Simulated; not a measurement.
# CuS: single-point calculation

CuS (F-43m, 6 atoms in the cell), computed with DFT PBEsol, scalar-relativistic, plane waves, PAW, no spin polarisation.

The structure derives from a Materials Project entry. It belongs to a series of runs on one base structure; here: bulk in the cell of the (1 1 1) plane. Figures and captions count atoms from 1; the log counts them from 0 in places.

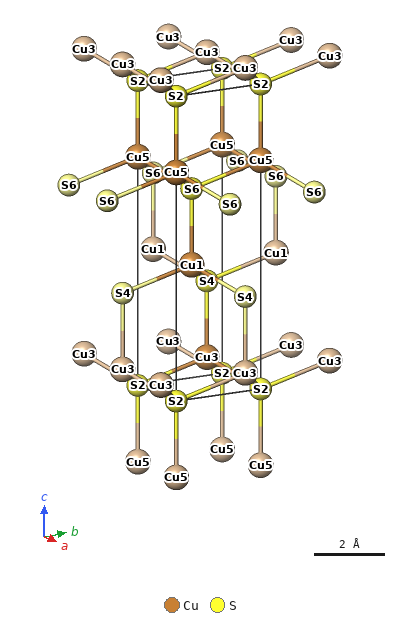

The structure (ball-and-stick view of the cell of the calculation, seen slightly off an axis; neighbours outside the cell are drawn fainter; atoms are numbered from 1 in the order of the input). Near neighbours in the crystal (not all of them lie inside the picture): Cu has 4 S at 2.22 Å; S has 4 Cu at 2.22 Å.

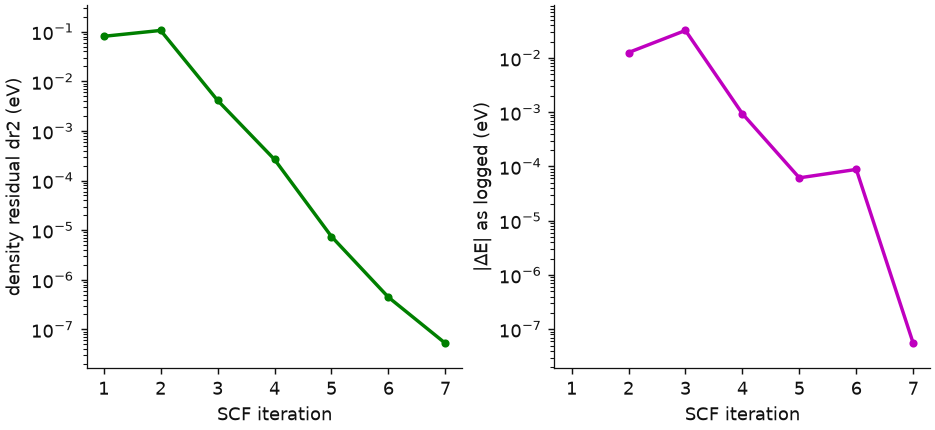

Convergence of the self-consistent field: density residual dr2 and size of the energy change against the SCF iteration. The residual falls almost steadily, with no more than small rises.

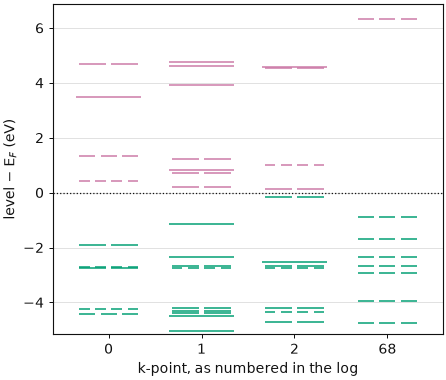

Kohn–Sham levels near the Fermi level (dotted) at the few k-points that the log prints; levels within 0.02 eV of each other stand side by side. The system is metallic on the full mesh.

These pictures come from the run below.

Input file:
```yaml
crystal:
  lattice:
    - [3.6232089233, 0.0, 0.0]
    - [-1.8116044617, 3.1377909708, 0.0]
    - [0.0, 0.0, 8.8750130937]
  atoms:
    - { symbol: Cu, position: [0.6666666667, 0.3333333333, 0.4166666667] }
    - { symbol: S, position: [0.0, 0.0, 0.0] }
    - { symbol: Cu, position: [0.3333333333, 0.6666666667, 0.0833333333] }
    - { symbol: S, position: [0.3333333333, 0.6666666667, 0.3333333333] }
    - { symbol: Cu, position: [0.0, 0.0, 0.75] }
    - { symbol: S, position: [0.6666666667, 0.3333333333, 0.6666666667] }
basis:
  ecutwfc: 420
kpoints:
  mp_grid: { grid: [12, 12, 4] }
hamiltonian:
  xc: pbesol
scf:
  occupations: { method: gaussian, width: 0.1 }
output:
  forces: true
  stress: true
  eigenvalues: true
```

Run as:
```bash
dft run input.yaml --threads 2 --pin off --max-ram 5120MiB --backend cpu --events-out ev --progress --plain --runs-dir out
```

The program's output:
```
Engine: dft, aarch64-unknown-linux-gnu
Pseudopotentials: kind: paw
Pseudopotential: Cu, paw, valence charge 19, recommended cutoff 420 eV (normal), Cu.paw
Pseudopotential: S, paw, valence charge 6, recommended cutoff 420 eV (normal), S.paw
Functional definition: PBEsol
  exchange = pbesol_x
  correlation = pbesol_c
Crystal: 6 atoms, lattice volume = 100.899 Å³
Basis set: ecut = 420 eV, 1937 PW (Γ), exchange–correlation on 50×50×120 points (8 copies of the dense FFT grid, shifted against one another)
Bands: 45, of which v1, the nominal top of the filled ones, is band 38 counted from 1 (37 counted from 0)
Symmetry: 18 space group operations
Space group: F-43m (ITA 216), of the structure as read, at distance tolerance 4.7e-5 Å
k-points: 69 of 576 (time reversal used)
Non-local potential: Cu, projectors of the file, l = 0: 3, l = 1: 2, l = 2: 3, l = 3: 1
Non-local potential: S, projectors of the file, l = 0: 2, l = 1: 2, l = 2: 2
PAW form: soft (Blöchl's): semilocal exchange-correlation on the pseudo side does not see the compensation charge
PAW frozen core: Cu, regenerated for the run's functional, and the local potential with it (the file was generated under x = pbe(κ = 0.804, μ = 0.2195149727645171), c = pbe(β = 0.06672455060314922))
PAW frozen core: S, regenerated for the run's functional, and the local potential with it (the file was generated under x = pbe(κ = 0.804, μ = 0.2195149727645171), c = pbe(β = 0.06672455060314922))
PAW one-centre angular grid: Cu, 590 points (default); XC on 64 Gauss nodes
PAW one-centre angular grid: S, 110 points (default); XC on 64 Gauss nodes
Initial density: superposition of atomic densities (neutral atoms: chi_scale 0, normalization atom), corrected by the library's trained network
Initial wavefunctions: pseudopotential atomic-orbital guess
Functional: x = pbesol(κ = 0.804, μ = 0.12345679012345678), c = pbesol(β = 0.046)
SCF iter   1: F=—  HF=-22422.351384 eV  |F-HF|=—  |Δ(HF+E_count)|=         —  Δρ=1.13e-2  dr2=8.07e-2  ethr=1.77e-3  ⟨swp⟩=5.9  Hψ=11878  notcnv=0  defer=62
preconditioner: auto → LDOS  [metal: Δε(μ)=0.027 eV  Ē_g=9.137 eV  σ=0.100 eV  W_gap=0.15  n_scr=36 (ndim 8)  ℏωp=26.4 eV  f_vac=0.043  D(μ)=4.47/eV (n_scr^D=36)  β→1.0]
SCF iter   2: F=—  HF=-22422.363959 eV  |F-HF|=—  |Δ(HF+E_count)|=   1.26e-2  Δρ=1.45e-2  dr2=1.06e-1  ethr=1.08e-4  ⟨swp⟩=2.0  Hψ=6604  notcnv=0  defer=158
SCF iter   3: F=—  HF=-22422.331727 eV  |F-HF|=—  |Δ(HF+E_count)|=   3.22e-2  Δρ=2.63e-3  dr2=4.13e-3  ethr=1.08e-4  ⟨swp⟩=2.0  Hψ=5684  notcnv=0  defer=158
SCF iter   4: F=—  HF=-22422.330788 eV  |F-HF|=—  |Δ(HF+E_count)|=   9.39e-4  Δρ=6.58e-4  dr2=2.66e-4  ethr=5.51e-6  ⟨swp⟩=2.2  Hψ=4334  notcnv=0  defer=129
SCF iter   5: F=—  HF=-22422.330727 eV  |F-HF|=—  |Δ(HF+E_count)|=   6.17e-5  Δρ=1.01e-4  dr2=7.44e-6  ethr=3.55e-7  ⟨swp⟩=2.0  Hψ=4165  notcnv=0  defer=129
SCF iter   6: F=—  HF=-22422.330815 eV  |F-HF|=—  |Δ(HF+E_count)|=   8.82e-5  Δρ=2.52e-5  dr2=4.45e-7  ethr=9.92e-9  ⟨swp⟩=2.3  Hψ=4321  notcnv=0  defer=129
SCF iter   7: F=-22422.330815 eV  HF=-22422.330815 eV  |F-HF|=4.71e-8  |Δ(HF+E_count)|=   5.49e-8  Δρ=8.64e-6  dr2=5.25e-8  ethr=1.33e-10  ⟨swp⟩=9.2  Hψ=12116  notcnv=0
SCF 1 converged in 7 iterations: F = -22422.330815 eV  dr2 = 5.25e-8
  greatest PAW one-centre occupation: 1.000 electrons in one spin orbital (limit 2), on the Cu atom at site 4 (counted from 0), in its partial waves of l = 0
SCF converged after 7 iterations
Free energy (F): -22422.330815 eV
Harris-Foulkes:  -22422.330815 eV  (|F-HF|=4.71e-8)
Internal energy: -22422.308353 eV  (E = F + TS)
E sigma→0 (E₀):  -22422.319584 eV
Entropy (-TS):   -0.022461 eV (-3.744 meV/atom)
Fermi energy:    8.723702 eV
--- Per-component energies (eV) ---
  E_band       = -1490.741615
  E_kinetic    = 1217.715007
  E_local      = -16539.845074  (includes V_loc(G=0)·N_el)
  E_nonlocal   = 1255.086990
  E_hartree    = 7266.573122
  E_xc         = -554.937040
  E_vxc        = -607.755250  (∫ρ·V_xc dr)
  E_paw        = -6624.206987  (= ΣΔE_a)
  E_vpaw       = -1349.125502  (= ΣTr[D̂ρ^β])
  E_aug_tail   = 0.000913  (compensation charges beyond the density's cutoff)
  E_ewald      = -8443.499739
  E_core_change = 0.804454  (= ΣΔE_core)
  E_smearing   = -0.022461  (= −TS)
  E_closure    = 0.000000  (closes the sum)
  Σ components = -22422.330815   (vs F -22422.330815, Δ=0.00e0)
--- Forces (eV/Å), atoms counted from 1 ---
  atom   1  Cu    -0.00000000     0.00000000    -0.00555369
  atom   2  S     -0.00000000    -0.00000000     0.00555107
  atom   3  Cu    -0.00000000    -0.00000000    -0.00555369
  atom   4  S      0.00000000    -0.00000000     0.00555107
  atom   5  Cu    -0.00000000     0.00000000    -0.00555369
  atom   6  S      0.00000000    -0.00000000     0.00555107
  max |Σ_I F_I| component: 7.86e-6 eV/Å
--- Stress (GPa, compression-positive) ---
        0.026229      -0.000000       0.000000
       -0.000000       0.026229       0.000000
        0.000000       0.000000       0.014555
  P = ⅓ Tr σ = 0.0223 GPa (0.223 kbar)
--- Band table (eV; the first three rows and the last of 69) ---
  k-point 0: bands = ["-103.6012", "-103.6012", "-103.6012", "-61.1232", "-61.1232", "-61.1232", "-61.1232", "-61.1231", "-61.1231", "-61.1197", "-61.1197", "-61.1189", "-5.3594", "-4.5247", "-4.5247", "3.3089", "3.3089", "4.3057", "4.3057", "4.3078", "4.4756", "4.4756", "4.4756", "4.4756", "5.9805", "5.9805", "6.0006", "6.0006", "6.0006", "6.0006", "6.8331", "6.8331", "9.1353", "9.1353", "9.1353", "9.1353", "10.0520", "10.0520", "10.0538", "12.2177", "13.4263", "13.4263", "15.8353", "15.8353", "15.8358"]
  k-point 1: bands = ["-103.6012", "-103.6012", "-103.6012", "-61.1233", "-61.1233", "-61.1232", "-61.1232", "-61.1231", "-61.1231", "-61.1200", "-61.1195", "-61.1190", "-5.2942", "-4.8322", "-4.2733", "2.9897", "3.6849", "4.2307", "4.3228", "4.3228", "4.4255", "4.4255", "4.5064", "4.5064", "5.9732", "5.9732", "5.9758", "5.9758", "6.0390", "6.0390", "6.3627", "7.5948", "8.9242", "8.9242", "9.4242", "9.4242", "9.5319", "9.9606", "9.9606", "12.6448", "13.3388", "13.4723", "15.8010", "15.9825", "15.9825"]
  k-point 2: bands = ["-103.6012", "-103.6012", "-103.6012", "-61.1233", "-61.1233", "-61.1231", "-61.1231", "-61.1231", "-61.1231", "-61.1200", "-61.1192", "-61.1192", "-5.1081", "-5.1081", "-4.1743", "2.8613", "4.0118", "4.0118", "4.3681", "4.3681", "4.3681", "4.3681", "4.5163", "4.5163", "5.9682", "5.9682", "5.9682", "5.9682", "6.0578", "6.0578", "6.2064", "8.5569", "8.5569", "8.8459", "8.8459", "9.7248", "9.7248", "9.7248", "9.7248", "13.2483", "13.2483", "13.3024", "15.9431", "15.9431", "16.3144"]
  k-point 68: bands = ["-103.6012", "-103.6012", "-103.6012", "-61.1239", "-61.1239", "-61.1239", "-61.1237", "-61.1237", "-61.1237", "-61.1194", "-61.1194", "-61.1194", "-3.8740", "-3.8740", "-3.8740", "3.4938", "3.4938", "3.4938", "3.9841", "3.9841", "3.9841", "4.7684", "4.7684", "4.7684", "5.8103", "5.8103", "5.8103", "6.0349", "6.0349", "6.0349", "6.3796", "6.3796", "6.3796", "7.0384", "7.0384", "7.0384", "7.8417", "7.8417", "7.8417", "15.0578", "15.0578", "15.0578", "15.6581", "15.6581", "15.6581"]
```

Key numbers:

- outcome: converged
- space group (tolerance 0.01 Å): F-43m (216)
- electrons treated: 75
- free energy: −22422.3308 eV
- Fermi energy: 8.724 eV
- gap on the k-point mesh: none (metallic)
- pressure: 0.02 GPa
- largest force (length of the vector): 0.006 eV/Å
- hardware: 2 threads of Arm Neoverse V1, 24 GiB of memory available, shared host
- wall time: 18 s (CPU time 36 s)
- peak memory: 0.49 GiB

Notes:

The cell holds an odd number of electrons but the run has no spin polarisation, so it comes out as a metal.
